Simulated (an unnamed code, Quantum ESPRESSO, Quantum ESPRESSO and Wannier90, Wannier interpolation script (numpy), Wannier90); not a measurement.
## Berry curvature and Hall response of FeO

Wanted: a Wannier model of FeO with spin–orbit coupling, checked against the run, and its Hall response.

Program: Quantum ESPRESSO and Wannier90. Level of theory: PBEsol, plane waves, spinors with spin–orbit coupling; Wannier interpolation. Results are calculated unless marked as measured.

The database entry behind the starting cell differs from later determinations by our own check (inexact against later determinations), so it need not match the best structure at ambient conditions.

**1. The structure**

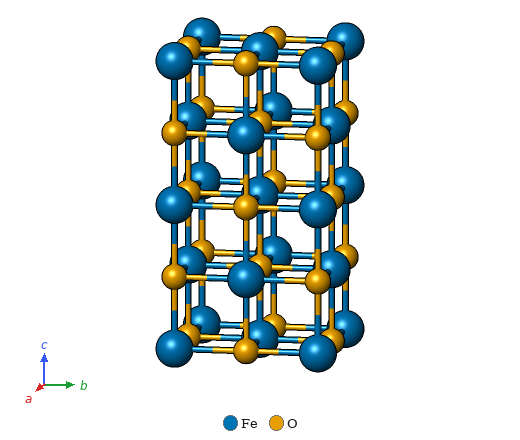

Start, viewed slightly off an axis; iron blue, oxygen orange. 1×1×2 cells are drawn. This picture shows the conventional cell, with its axes. Some periodic images of atoms are drawn too.

The cell is taken from the Crystallography Open Database. 

**2. SCF on spinors**

Without spin–orbit coupling the anomalous Hall conductivity of a collinear magnet vanishes, so the run uses two-component states. It also sets the energy scale for the windows of the Wannier step. With the coupling on, the direction of the moments lowers the symmetry and decides which components may be finite.

Starting order: parallel moments, majority spin along (0.00, 0.00, 1.00).

scf.in

```
&control
  calculation = 'scf', prefix = 'w', outdir = './tmp', pseudo_dir = './pseudo'
/
&system
  ibrav = 0, nat = 2, ntyp = 2
  ecutwfc = 77
  occupations = 'smearing', smearing = 'fd', degauss = 0.003675
  nbnd = 31
  noncolin = .true., lspinorb = .true.
  starting_magnetization(1) = 0.375, angle1(1) = 0.0000, angle2(1) = 0.0000
/
&electrons
  conv_thr = 1e-09, mixing_beta = 0.4, mixing_mode = 'plain', electron_maxstep = 100
/
CELL_PARAMETERS angstrom
 0.00000000 2.15540000 2.15540000
 2.15540000 0.00000000 2.15540000
 2.15540000 2.15540000 0.00000000
ATOMIC_SPECIES
 Fe 1.0 Fe.upf
 O 1.0 O.upf
ATOMIC_POSITIONS crystal
 Fe 0.00000000 0.00000000 0.00000000
 O 0.50000000 0.50000000 0.50000000
K_POINTS automatic
 8 8 8 0 0 0
```

The run is started by

```sh
$ OMP_NUM_THREADS=1 mpirun -n 4 pw.x -nk 4 -in scf.in > scf.out
```

The log of the run:

```text
[excerpt: banner, timings and solver notes left out]
Program PWSCF v.7.5 starts
     bravais-lattice index     =            0
     lattice parameter (alat)  =       5.7603  a.u.
     unit-cell volume          =     135.1482 (a.u.)^3
     number of atoms/cell      =            2
     number of atomic types    =            2
     number of electrons       =        22.00
     number of Kohn-Sham states=           31
     kinetic-energy cutoff     =      77.0000  Ry
     charge density cutoff     =     308.0000  Ry
     scf convergence threshold =      1.0E-09
     mixing beta               =       0.4000
     number of iterations used =            8  plain     mixing
     Exchange-correlation= PBESOL
                           (   1   4  10   8   0   0   0)
     Noncollinear calculation with spin-orbit
     celldm(1)=   5.760255  celldm(2)=   0.000000  celldm(3)=   0.000000
     celldm(4)=   0.000000  celldm(5)=   0.000000  celldm(6)=   0.000000
     crystal axes: (cart. coord. in units of alat)
               a(1) = (   0.000000   0.707107   0.707107 )
               a(2) = (   0.707107   0.000000   0.707107 )
               a(3) = (   0.707107   0.707107   0.000000 )
     reciprocal axes: (cart. coord. in units 2 pi/alat)
               b(1) = ( -0.707107  0.707107  0.707107 )
               b(2) = (  0.707107 -0.707107  0.707107 )
               b(3) = (  0.707107  0.707107 -0.707107 )
     PseudoPot. # 1 for Fe read from file:
     ./pseudo/Fe.upf
     Pseudo is Norm-conserving + core correction, Zval = 16.0
     Generated using ONCVPSP code by D. R. Hamann
     PseudoPot. # 2 for O  read from file:
     ./pseudo/O.upf
     Pseudo is Norm-conserving + core correction, Zval =  6.0
     Generated using ONCVPSP code by D. R. Hamann
     atomic species   valence    mass     pseudopotential
     Fe               16.00     1.00000     Fe( 1.00)
     O                 6.00     1.00000     O ( 1.00)
     16 Sym. Ops., with inversion, found
   Cartesian axes
     site n.     atom                  positions (alat units)
         1        Fe     tau(   1) = (   0.0000000   0.0000000   0.0000000  )
         2        O      tau(   2) = (   0.7071068   0.7071068   0.7071068  )
     number of k points=    59  Fermi-Dirac smearing, width (Ry)=  0.0037
                       cart. coord. in units 2pi/alat
        k(    1) = (   0.0000000   0.0000000   0.0000000), wk =   0.0019531
        k(    2) = (   0.0883883   0.0883883  -0.0883883), wk =   0.0156250
[... cut ...]
          k = 0.5303 0.0000-0.3536 (  1550 PWs)   bands (ev):
   -75.0113 -71.1692 -41.9486 -41.4606 -40.8151 -37.6953 -37.2040 -36.8159
    -4.9619  -4.3624   6.8046   7.6352   7.6805   7.9428   8.4668   9.2671
    11.1940  11.2422  11.7802  11.9382  13.2569  14.5626  14.6690  15.2452
    15.7344  16.7646  21.5630  22.4744  22.6071  23.3242  23.6864
          k = 0.1768-0.0000-0.7071 (  1546 PWs)   bands (ev):
   -75.0107 -71.1685 -41.9407 -41.4828 -40.8059 -37.6860 -37.2323 -36.8045
    -4.9871  -4.3731   7.1324   7.6989   8.3798   8.3854   9.2600   9.3867
    10.6240  11.4366  11.5632  11.6278  12.1709  13.2725  15.1753  15.3447
    15.5418  15.9892  20.5091  21.6827  23.0264  23.6918  24.1636
          k =-0.0000-0.7071 0.1768 (  1546 PWs)   bands (ev):
   -75.0107 -71.1685 -41.9518 -41.4596 -40.8188 -37.6992 -37.2025 -36.8203
    -4.9871  -4.3731   7.1325   7.6992   8.3797   8.3853   9.2613   9.3849
    10.6245  11.4136  11.5949  11.6203  12.1692  13.2740  15.1814  15.3226
    15.5565  15.9894  20.5091  21.6827  23.0264  23.6921  24.1635
          k =-0.0000-0.7071 0.3536 (  1564 PWs)   bands (ev):
   -75.0109 -71.1687 -41.9519 -41.4602 -40.8191 -37.6994 -37.2034 -36.8208
    -4.9286  -4.3187   7.5714   7.5797   7.7281   8.2938   8.3088   8.8854
    11.3414  11.3946  11.4378  11.6247  12.6635  14.4843  14.5358  15.3243
    15.6134  16.3336  21.8186  23.0385  23.2600  23.2861  24.1157
     the Fermi energy is    14.5662 ev
!    total energy              =    -283.33796101 Ry
     estimated scf accuracy    <          4.1E-10 Ry
     smearing contrib. (-TS)   =      -0.00095771 Ry
     internal energy E=F+TS    =    -283.33700330 Ry
     The total energy is F=E-TS. E is the sum of the following terms:
     one-electron contribution =    -124.66078802 Ry
     hartree contribution      =      74.89393009 Ry
     xc contribution           =     -43.54258936 Ry
     ewald contribution        =    -190.02755602 Ry
     total magnetization       =     0.00    -0.00     4.00 Bohr mag/cell
     absolute magnetization    =     4.01 Bohr mag/cell
     convergence has been achieved in  10 iterations
     XML data file, charge density, pseudopotentials, collected wavefunctions
     Called by init_run:
     Called by electrons:
     Called by c_bands:
     Called by *egterg:
     Called by h_psi:
                                        0.00s GPU  (     594 calls)
     General routines
     Parallel routines
=------------------------------------------------------------------------------=
   JOB DONE.
=------------------------------------------------------------------------------=
=------------------------------------------------------------------------------=
   JOB DONE.
=------------------------------------------------------------------------------=
```

The job ended after 25 s (4 MPI ranks of Arm Neoverse V2, shared host).

This step gave:

| Property | Result |
| --- | --- |
| Fermi energy | 14.57 eV |
| magnetization | 0, 0, 4 μB |
| absolute magnetization | 4.01 μB |

Spin moment in the sphere by atom:

```csv
atom,x (μB),y (μB),z (μB),size
Fe1,0.00,0.00,3.45,3.45
O2,0.00,0.00,0.32,0.32
```

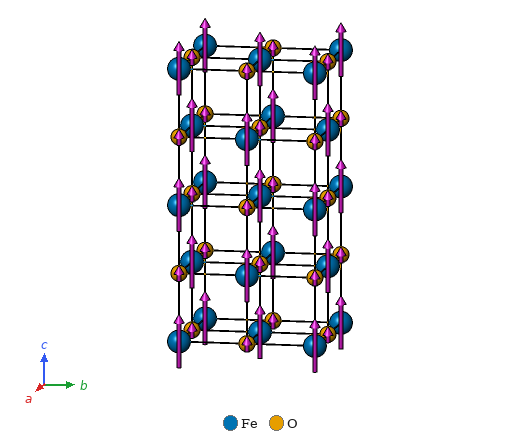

Spin moment in the sphere as arrows, the longest 3.45 μB. Each arrow also spans its atom, so small moments look longer than they are. 1×1×2 conventional cells are drawn. Some periodic images of atoms are drawn too.

The run ends ferromagnetic, in the typed pattern.

**3. States along a path**

A path that lies mostly off the mesh serves as the test of the interpolation.

bands.in

```
&control
  calculation = 'bands', prefix = 'w', outdir = './tmp', pseudo_dir = './pseudo', verbosity = 'low'
/
&system
  ibrav = 0, nat = 2, ntyp = 2
  ecutwfc = 77
  occupations = 'smearing', smearing = 'fd', degauss = 0.003675
  nbnd = 31
  noncolin = .true., lspinorb = .true.
  starting_magnetization(1) = 0.375, angle1(1) = 0.0000, angle2(1) = 0.0000
/
&electrons
  conv_thr = 1e-09, mixing_beta = 0.4, mixing_mode = 'plain', electron_maxstep = 100, diago_full_acc = .true.
/
CELL_PARAMETERS angstrom
 0.00000000 2.15540000 2.15540000
 2.15540000 0.00000000 2.15540000
 2.15540000 2.15540000 0.00000000
ATOMIC_SPECIES
 Fe 1.0 Fe.upf
 O 1.0 O.upf
ATOMIC_POSITIONS crystal
 Fe 0.00000000 0.00000000 0.00000000
 O 0.50000000 0.50000000 0.50000000
K_POINTS crystal_b
6
 0.00000000 0.00000000 0.00000000 10
 0.50000000 0.00000000 0.50000000 10
 0.62500000 0.25000000 0.62500000 10
 0.37500000 0.37500000 0.75000000 10
 0.00000000 0.00000000 0.00000000 10
 0.50000000 0.50000000 0.50000000 10
```

The run is started by

```sh
$ OMP_NUM_THREADS=1 mpirun -n 4 pw.x -nk 4 -in bands.in > bands.out
```

The log of the run:

```text
[excerpt: banner, timings and solver notes left out]
[banner, memory and clock lines left out]
     bravais-lattice index     =            0
     lattice parameter (alat)  =       5.7603  a.u.
     unit-cell volume          =     135.1482 (a.u.)^3
     number of atoms/cell      =            2
     number of atomic types    =            2
     number of electrons       =        22.00
     number of Kohn-Sham states=           31
     kinetic-energy cutoff     =      77.0000  Ry
     charge density cutoff     =     308.0000  Ry
     Exchange-correlation= PBESOL
[...]
11.2987  11.3026  11.8635  14.0108  14.0217  14.9416  14.9547  15.1112
    17.2648  17.2700  18.3527  18.8601  22.8707  23.9332  26.8829
          k = 0.3536 0.3536 0.3536 (  1538 PWs)   bands (ev):
   -75.0127 -71.1707 -41.9413 -41.4616 -40.8059 -37.6867 -37.2057 -36.8040
    -5.0021  -4.4284   5.6101   6.3739   7.7324   7.7400   9.2893   9.2919
    11.3196  11.3237  11.9005  14.0599  14.0708  14.9718  14.9850  15.1731
    17.3212  17.3262  18.3696  18.8457  22.8206  23.8957  26.7836
     XML data file, pseudopotentials, collected wavefunctions
                                        0.00s GPU  (     642 calls)
                                        0.00s GPU  (     642 calls)
```

The job ended after 14 s (4 MPI ranks; 57 s of CPU time).

**4. Non-self-consistent run**

This interface needs every point of a uniform mesh, without symmetry, and many empty states for the outer window.

nscf.in

```
&control
  calculation = 'nscf', prefix = 'w', outdir = './tmp', pseudo_dir = './pseudo', verbosity = 'low'
/
&system
  ibrav = 0, nat = 2, ntyp = 2
  ecutwfc = 77
  occupations = 'smearing', smearing = 'fd', degauss = 0.003675
  nbnd = 40
  noncolin = .true., lspinorb = .true.
  starting_magnetization(1) = 0.375, angle1(1) = 0.0000, angle2(1) = 0.0000
  nosym = .true., noinv = .true.
/
&electrons
  conv_thr = 1e-09, mixing_beta = 0.4, mixing_mode = 'plain', electron_maxstep = 100, diago_full_acc = .true.
/
CELL_PARAMETERS angstrom
 0.00000000 2.15540000 2.15540000
 2.15540000 0.00000000 2.15540000
 2.15540000 2.15540000 0.00000000
ATOMIC_SPECIES
 Fe 1.0 Fe.upf
 O 1.0 O.upf
ATOMIC_POSITIONS crystal
 Fe 0.00000000 0.00000000 0.00000000
 O 0.50000000 0.50000000 0.50000000
K_POINTS crystal
216
 0.0000000000 0.0000000000 0.0000000000 0.00462963
 0.0000000000 0.0000000000 0.1666666667 0.00462963
 0.0000000000 0.0000000000 0.3333333333 0.00462963
 ... (the rest of the uniform mesh)
```

The run is started by

```sh
$ OMP_NUM_THREADS=1 mpirun -n 4 pw.x -nk 4 -in nscf.in > nscf.out
```

The log of the run:

```text
[excerpt: banner, timings and solver notes left out]
[banner, memory and clock lines left out]
     bravais-lattice index     =            0
     lattice parameter (alat)  =       5.7603  a.u.
     unit-cell volume          =     135.1482 (a.u.)^3
     number of atoms/cell      =            2
     number of atomic types    =            2
     number of electrons       =        22.00
     number of Kohn-Sham states=           40
     kinetic-energy cutoff     =      77.0000  Ry
     charge density cutoff     =     308.0000  Ry
[...]
new r_m :   0.2917 (alat units)  1.6802 (a.u.) for type    2
     The potential is recalculated from file :
     ./tmp/w.save/charge-density
     Starting wfcs are   28 randomized atomic wfcs +   12 random wfcs
     Band Structure Calculation
     End of band structure calculation
     Number of k-points >= 100: set verbosity='high' to print the bands.
     the Fermi energy is    14.5668 ev
     (compare with:    14.5662 eV, computed in scf)
     XML data file, pseudopotentials, collected wavefunctions
                                        0.00s GPU  (    1622 calls)
                                        0.00s GPU  (    1622 calls)
```

It took 67 s on 4 MPI ranks.

**5. Overlaps, projections and spin matrices**

Overlaps between neighbouring points give spreads and the position operator; the spin matrices serve the spin current.

pw2wan.in

```
&inputpp
  outdir = './tmp', prefix = 'w', seedname = 'w'
  write_mmn = .true., write_amn = .true., write_spn = .true., spn_formatted = .true., write_uHu = .true.
/
```

The run is started by

```sh
$ OMP_NUM_THREADS=1 mpirun -n 4 pw2wannier90.x -in pw2wan.in > pw2wannier90.out
```

The log of the run:

```text
[excerpt: banner, timings and solver notes left out]
[banner, memory and clock lines left out]
     Reading nscf_save data
     ./tmp/w.save/
     IMPORTANT: XC functional enforced from input :
     Exchange-correlation= PBESOL
                           (   1   4  10   8   0   0   0)
     Any further DFT definition will be discarded
     Please, verify this is what you really want
     Check: negative core charge=   -0.000001
     Reading collected, re-writing distributed wavefunctions
      Spin CASE ( non-collinear )
  Wannier mode is: standalone
  -----------------
[...]
Projections:
    0.000000    0.000000    0.000000  0  1  1    1.000000
    0.000000    0.000000    0.000000  0  1  1    1.000000
[... cut ...]
  ---------------
  Number of local k points =      216
  MMN calculated
  ------------------
  *** Compute  Spin
  ------------------
  Number of local k points =      216
  SPIN calculated
  ----------------
  *** Compute Orb
  ----------------
  *** Compute  uHu
  Number of local k points =      216
  uHu calculated
  *** SHC terms are not computed
  ----------------
  *** Write bands
  ----------------
  *** Plot info is not printed
  *** Parity info is not printed
  ------------
  *** Stop pp
  ------------
     Internal routines:
     Internal routines:
```

Wall time 56 s (4 MPI ranks).

**6. Wannier90**

The subspace is chosen for smoothness across the zone with the frozen states kept; with no localisation steps the functions are the projections of the trial orbitals on that subspace.

w.win

```
num_wann = 20
num_bands = 32
exclude_bands = 1-8
dis_win_max = 35.12
dis_froz_max = 15.11
dis_num_iter = 100
dis_conv_tol = 1e-7
dis_mix_ratio = 0.8
num_iter = 0
conv_tol = 1e-6
conv_window = 4
num_print_cycles = 50
guiding_centres = true
spinors = true
spn_formatted = true
write_u_matrices = true
begin projections
f=0.000000,0.000000,0.000000:s;d
f=0.500000,0.500000,0.500000:s;p
end projections
begin unit_cell_cart
ang
 0.00000000 2.15540000 2.15540000
 2.15540000 0.00000000 2.15540000
 2.15540000 2.15540000 0.00000000
end unit_cell_cart
begin atoms_frac
Fe 0.00000000 0.00000000 0.00000000
O 0.50000000 0.50000000 0.50000000
end atoms_frac
mp_grid = 6 6 6
begin kpoints
 0.0000000000 0.0000000000 0.0000000000
 0.0000000000 0.0000000000 0.1666666667
 0.0000000000 0.0000000000 0.3333333333
 ... (the rest of the uniform mesh)
end kpoints
```

The run is started by

```sh
$ OMP_NUM_THREADS=1 mpirun -n 4 wannier90.x w > wannier90.out
```

The log of the run:

```text
[excerpt: banners, tables of k-points and intermediate centres left out]
                                    SYSTEM
                                    ------
                              Lattice Vectors (Ang)
                    a_1     0.000000   2.155400   2.155400
                    a_2     2.155400   0.000000   2.155400
                    a_3     2.155400   2.155400   0.000000
                   Unit Cell Volume:      20.02690  (Ang^3)
                        Reciprocal-Space Vectors (Ang^-1)
                    b_1    -1.457545   1.457545   1.457545
                    b_2     1.457545  -1.457545   1.457545
                    b_3     1.457545   1.457545  -1.457545
 *----------------------------------------------------------------------------*
 |   Site       Fractional Coordinate          Cartesian Coordinate (Ang)     |
 +----------------------------------------------------------------------------+
 | fe   1   0.00000   0.00000   0.00000   |    0.00000   0.00000   0.00000    |
 | o    1   0.50000   0.50000   0.50000   |    2.15540   2.15540   2.15540    |
 *----------------------------------------------------------------------------*
                                ------------
                                K-POINT GRID
                                ------------
             Grid size =  6 x  6 x  6      Total points =  216
 *---------------------------------- MAIN ------------------------------------*
 |  Number of Wannier Functions               :                20             |
 |  Number of Objective Wannier Functions     :                20             |
 |  Number of input Bloch states              :                32             |
[... cut ...]
[... further iterations ...]
             <<<      Delta < 1.000E-07  over  3 iterations     >>>
             <<< Disentanglement convergence criteria satisfied >>>
        Final Omega_I    12.40389325 (Ang^2)
 +----------------------------------------------------------------------------+
 Writing checkpoint file w.chk... done
 *------------------------------- WANNIERISE ---------------------------------*
[... further iterations ...]
 | Iter  Delta Spread     RMS Gradient      Spread (Ang^2)  |<-- CONV
 +--------------------------------------------------------------------+<-- CONV
 Initial State
      0     0.154E+02     0.0000000000       15.3808817068  <-- CONV
 Final State
  WF centre and spread    1  (  0.000000,  0.000000, -0.000000 )     2.00047715
  WF centre and spread    2  (  0.000000,  0.000000,  0.000000 )     2.07638211
  WF centre and spread    3  ( -0.000000,  0.000000, -0.000000 )     0.47569634
  WF centre and spread    4  (  0.000000,  0.000000, -0.000000 )     0.49878377
  WF centre and spread    5  ( -0.000000, -0.000000,  0.000000 )     0.52513022
  WF centre and spread    6  ( -0.000000, -0.000000, -0.000000 )     0.65367089
  WF centre and spread    7  (  0.000000, -0.000000,  0.000000 )     0.52513022
  WF centre and spread    8  (  0.000000,  0.000000, -0.000000 )     0.65367089
  WF centre and spread    9  (  0.000000, -0.000000,  0.000000 )     0.47570220
  WF centre and spread   10  (  0.000000, -0.000000,  0.000000 )     0.49871322
  WF centre and spread   11  (  0.000000,  0.000000, -0.000000 )     0.52515037
  WF centre and spread   12  (  0.000000, -0.000000, -0.000000 )     0.65370334
  WF centre and spread   13  (  2.155400,  2.155400,  2.155400 )     0.57733664
  WF centre and spread   14  (  2.155400,  2.155400,  2.155400 )     0.59925247
  WF centre and spread   15  (  2.155400,  2.155400,  2.155400 )     0.79898236
  WF centre and spread   16  (  2.155400,  2.155400,  2.155400 )     0.74835262
  WF centre and spread   17  (  2.155400,  2.155400,  2.155400 )     0.79898250
  WF centre and spread   18  (  2.155400,  2.155400,  2.155400 )     0.74839098
  WF centre and spread   19  (  2.155400,  2.155400,  2.155400 )     0.79898250
  WF centre and spread   20  (  2.155400,  2.155400,  2.155400 )     0.74839098
  Sum of centres and spreads ( 17.243200, 17.243200, 17.243200 )    15.38088175
         Spreads (Ang^2)       Omega I      =    12.403893247
        ================       Omega D      =     0.000010383
                               Omega OD     =     2.976978076
    Final Spread (Ang^2)       Omega Total  =    15.380881707
 Writing checkpoint file w.chk... done
 *---------------------------------------------------------------------------*
 |                               PLOTTING                                    |
 *---------------------------------------------------------------------------*
 All done: wannier90 exiting
```

This step gave:

```yaml
gauge_invariant_spread: 12.40 Å²
diagonal_spread: 1.04e-5 Å²
off_diagonal_spread: 2.977 Å²
total_spread: 15.38 Å²
```

(Continued in part 2 of 3.)

[Logs and program files are shortened in this print: banners, set-up blocks, solver, clock and traceback lines can be left out without a mark of their own.]

[Logs are printed without paths, hosts, clocks, repeated set-up lines and the standing remarks that a program may print on its own settings, such as how far it seeks lower states.]

[Hosts, paths, dates, database ids (printed as entryN), source tags and the programs' standing remarks are cut or masked in the printed files.]

[Where a cell is said to come from a database of computed structures, the database is the Materials Project.]

[Lattice constants of own cells that a recipe calls measured were typed without a cited source.]
